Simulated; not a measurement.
Run report: Si, single-point calculation

System: Si (R-3m, 2 atoms in the cell).
Method: DFT, PBE, plane waves, PAW, no spin polarisation.

The structure derives from a Materials Project entry.

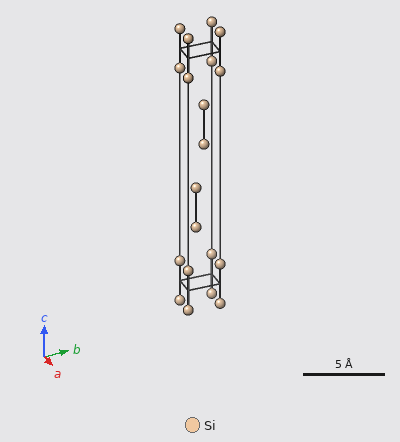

The structure as given in the input (ball-and-stick view of the cell 3 times as large as that of the calculation, set on its symmetry axes, seen slightly off an axis).

### The input
```yaml
crystal:
  lattice:
    - [1.3170088275, 0.760375401, 4.9429484946]
    - [-1.3170088275, 0.760375401, 4.9429484946]
    - [0.0, -1.5207508021, 4.9429484946]
  atoms:
    - { symbol: Si, position: [0.0848136984, 0.0848136984, 0.0848136984] }
    - { symbol: Si, position: [0.9151863016, 0.9151863016, 0.9151863016] }
basis:
  ecutwfc: 420
kpoints:
  mp_grid: { grid: [15, 15, 15], shift: [0.5, 0.5, 0.5] }
hamiltonian:
  xc: pbe
scf:
  occupations: { method: gaussian, width: 0.1 }
output:
  forces: true
  eigenvalues: true
  stress: true
```

Machine: 2 threads of AMD EPYC (Zen 3), 16 GiB of memory available, shared host.

Command:
```bash
dft run input.yaml --threads 2 --pin off --max-ram 5120MiB --backend cpu --events-out ev --progress --plain --runs-dir out
```

### Output
```
basis.fft_grid_basis auto: the FFT boxes are laid along the combinations [[1, 0, -1], [0, 1, -1], [0, 0, 1]] of the cell's own vectors, 2.634, 2.634 and 5.172 Å long. The dense box has 18×18×36 points. Along the cell's own vectors, as sized, it would have 36×36×36, 4.00 times as many. Of the 12 symmetry operations that the crystal satisfies within crystal.symmetry.tolerance (time reversal apart; of a slab, those that keep its plane) the dense box along the cell's own vectors carries 12, and the one as laid loses 8 of those. basis.fft_grid_basis: typed keeps the cell's own vectors: state it where this run's energies or levels are differenced outside the engine with another run's, or held beside a run that keeps those vectors.
Engine: dft, x86_64-unknown-linux-gnu
Pseudopotentials: kind: paw
Pseudopotential: Si, paw, valence charge 4, recommended cutoff 420 eV (normal), Si.paw
Functional definition: PBE
  parameter kappa = 0.804
  parameter beta = 0.06672455060314922
  exchange = pbe_x(kappa = kappa, mu = beta*pi^2/3)
  correlation = pbe_c(beta = beta)
Crystal: 2 atoms, lattice volume = 29.700 Å³
Basis set: ecut = 420 eV, 611 PW (Γ), FFT grids on a1−a3, a2−a3, a3, exchange–correlation on 36×36×72 points (8 copies of the dense FFT grid, shifted against one another)
Bands: 8, of which v1, the nominal top of the filled ones, is band 4 counted from 1 (3 counted from 0)
Symmetry: 12 space group operations
Space group: R-3m (ITA 166), of the structure as read, at distance tolerance 3.1e-5 Å
k-points: 344 of 3375
Non-local potential: Si, projectors of the file, l = 0: 2, l = 1: 2, l = 2: 2
PAW form: soft (Blöchl's): semilocal exchange-correlation on the pseudo side does not see the compensation charge
PAW one-centre angular grid: Si, 110 points (default); XC on 64 Gauss nodes
Initial density: superposition of atomic densities (neutral atoms: chi_scale 0, normalization atom), corrected by the library's trained network
Initial wavefunctions: pseudopotential atomic-orbital guess
Functional: x = pbe(κ = 0.804, μ = 0.2195149727645171), c = pbe(β = 0.06672455060314922)
SCF iter   1: F=—  HF=-1270.677324 eV  |F-HF|=—  |Δ(HF+E_count)|=         —  Δρ=1.77e-3  dr2=8.84e-4  ethr=1.77e-3  ⟨swp⟩=5.1  Hψ=22020  notcnv=0
preconditioner: auto → none  [metal: Δε(μ)=0.005 eV  Ē_g=10.113 eV  σ=0.100 eV  W_gap=0.03  n_scr=2 (ndim 8)  ℏωp=19.3 eV  f_vac=0.000  D(μ)=1.01/eV (n_scr^D=2)  sad-step TF]
SCF iter   2: F=—  HF=-1270.677478 eV  |F-HF|=—  |Δ(HF+E_count)|=   1.54e-4  Δρ=1.03e-3  dr2=2.87e-4  ethr=1.10e-5  ⟨swp⟩=1.7  Hψ=5831  notcnv=0
SCF iter   3: F=—  HF=-1270.677551 eV  |F-HF|=—  |Δ(HF+E_count)|=   7.29e-5  Δρ=7.46e-5  dr2=5.48e-6  ethr=3.58e-6  ⟨swp⟩=2.0  Hψ=3398  notcnv=0
SCF iter   4: F=—  HF=-1270.677548 eV  |F-HF|=—  |Δ(HF+E_count)|=   3.44e-6  Δρ=4.17e-5  dr2=7.49e-7  ethr=6.85e-8  ⟨swp⟩=2.0  Hψ=3429  notcnv=0
iter 5 did not close the SCF: its close was put off for the readings that it lacked (scf_convergence_deferred on its scf_iter line)
SCF iter   5: F=-1270.677548 eV  HF=-1270.677548 eV  |F-HF|=3.07e-9  |Δ(HF+E_count)|=   5.95e-8  Δρ=7.28e-6  dr2=1.61e-8  ethr=9.36e-9  ⟨swp⟩=2.1  Hψ=3339  notcnv=0
SCF iter   6: F=-1270.677548 eV  HF=-1270.677548 eV  |F-HF|=4.94e-10  |Δ(HF+E_count)|=   1.32e-9  Δρ=2.95e-6  dr2=2.26e-9  ethr=2.02e-10  ⟨swp⟩=3.0  Hψ=10228  notcnv=0
SCF 1 converged in 6 iterations: F = -1270.677548 eV  dr2 = 2.26e-9
  greatest PAW one-centre occupation: 0.666 electrons in one spin orbital (limit 2), on the Si atom at site 1 (counted from 0), in its partial waves of l = 0
```

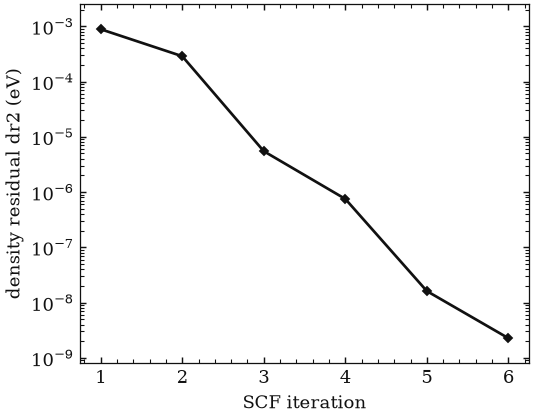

Convergence of the self-consistent field: density residual dr2 against the SCF iteration. The residual falls at every step.

```
SCF converged after 6 iterations
Free energy (F): -1270.677548 eV
Harris-Foulkes:  -1270.677548 eV  (|F-HF|=4.94e-10)
Internal energy: -1270.672481 eV  (E = F + TS)
E sigma→0 (E₀):  -1270.675015 eV
Entropy (-TS):   -0.005066 eV (-2.533 meV/atom)
Fermi energy:    10.190872 eV
--- Per-component energies (eV) ---
  E_band       = 36.990237
  E_kinetic    = 82.000759
  E_local      = 0.186078  (includes V_loc(G=0)·N_el)
  E_nonlocal   = 50.742543
  E_hartree    = 1.731713
  E_xc         = -111.856272
  E_vxc        = -95.451983  (∫ρ·V_xc dr)
  E_paw        = -1024.459507  (= ΣΔE_a)
  E_vpaw       = -3.950647  (= ΣTr[D̂ρ^β])
  E_aug_tail   = 0.000013  (compensation charges beyond the density's cutoff)
  E_ewald      = -269.017808
  E_smearing   = -0.005066  (= −TS)
  E_closure    = 0.000000  (closes the sum)
  Σ components = -1270.677548   (vs F -1270.677548, Δ=0.00e0)
--- Forces (eV/Å), atoms counted from 1 ---
  atom   1  Si    -0.00000000     0.00000000    -0.00238008
  atom   2  Si     0.00000000    -0.00000000     0.00238008
  max |Σ_I F_I| component: 1.85e-17 eV/Å
--- Stress (GPa, compression-positive) ---
        0.560714      -0.000000       0.000000
       -0.000000       0.560714       0.000000
        0.000000       0.000000      -0.886028
  P = ⅓ Tr σ = 0.0785 GPa (0.785 kbar)
--- Band table (eV; the first three rows and the last of 344) ---
  k-point 0: bands = ["-3.9244", "0.8889", "3.1116", "17.4490", "18.7991", "21.1798", "21.1798", "21.5452"]
  k-point 1: bands = ["-3.7890", "0.9103", "3.3507", "17.0592", "18.5563", "19.9769", "20.2781", "21.1157"]
  k-point 2: bands = ["-3.4005", "1.1419", "3.8666", "15.9126", "17.0915", "18.8119", "19.1344", "19.9364"]
  k-point 343: bands = ["-2.6481", "-2.3053", "9.1124", "9.1276", "20.5515", "20.5515", "22.0731", "22.0731"]
```

### Results in brief

```json
{"quantity": "outcome", "value": "converged"}
{"quantity": "space group (tolerance 0.01 Å)", "value": "R-3m (166)"}
{"quantity": "electrons treated", "value": "8"}
{"quantity": "free energy", "value": "−1270.6775 eV"}
{"quantity": "Fermi energy", "value": "10.191 eV"}
{"quantity": "gap on the k-point mesh", "value": "none (metallic)"}
{"quantity": "pressure", "value": "0.08 GPa"}
{"quantity": "largest force (length of the vector)", "value": "0.002 eV/Å"}
{"quantity": "wall time", "value": "3 s (CPU time 5.5 s)"}
{"quantity": "peak memory", "value": "0.41 GiB"}
```

### Notes

Settings chosen away from the usual ones: kpoints.mp_grid.shift set to [0.5, 0.5, 0.5].
